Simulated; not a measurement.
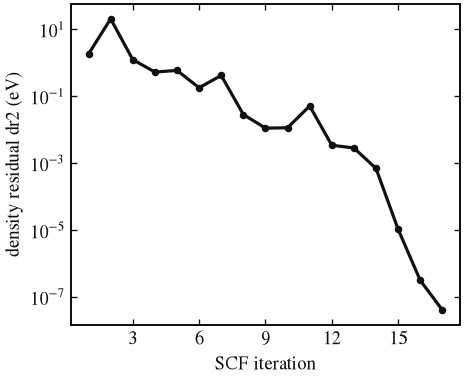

The plot shows the SCF iterations of a calculation: density residual dr2. The starting density is a sum of atomic densities corrected by a trained network.

C (slab, 11 atoms in the cell), run with an electronic-structure code.

```
crystal:
  lattice:
    - [2.4649796655, 0.0, 0.0]
    - [-1.2324898327, 2.1347350101, 0.0]
    - [0.0, 0.0, 32.4768654965]
  atoms:
    - { symbol: C, position: [0.0, 0.0, 0.2617247725] }
    - { symbol: C, position: [0.6666666667, 0.3333333334, 0.2617247653] }
    - { symbol: C, position: [0.0, 0.0, 0.3654668137] }
    - { symbol: C, position: [0.3333333333, 0.6666666667, 0.3654668064] }
    - { symbol: C, position: [0.0, 0.0, 0.4692088548] }
    - { symbol: C, position: [0.6666666667, 0.3333333334, 0.4692088475] }
    - { symbol: C, position: [0.0, 0.0, 0.5729508958] }
    - { symbol: C, position: [0.3333333333, 0.6666666667, 0.5729508886] }
    - { symbol: C, position: [0.0, 0.0, 0.676692937] }
    - { symbol: C, position: [0.6666666667, 0.3333333334, 0.6766929298] }
    - { symbol: C, position: [0.0, 0.5, 0.7676427438] }
basis:
  ecutwfc: 420
kpoints:
  mp_grid: { grid: [12, 12, 1] }
hamiltonian:
  xc: pbe
  dispersion: d3bj
scf:
  occupations: { method: gaussian, width: 0.1 }
  algorithm: density_mixing
output:
  forces: true
  eigenvalues: true
  stress: true
efield:
  axis: 3
  dipole_correction: true
  ramp_width: 0.04
```

Command:
```bash
dft run input.yaml --threads 2 --pin off --max-ram 5120MiB --backend cpu --events-out ev --progress --plain --runs-dir out
```

Question: How did this run end?

Answer: It converged, after 17 iterations. The residual falls unevenly and jumps up by a factor of two or more 3 times on the way down.

Question: What is the residual at the start and at the end?

Answer: It starts near 2 and ends near 4 × 10⁻⁸ eV.

Timing: the run behind this (11 atoms in its input) took 18 s on 2 threads of Intel Xeon Platinum 8488C (Sapphire Rapids), with a peak memory of 0.55 GiB. The host was shared, so the time is rough. The program was a development build.
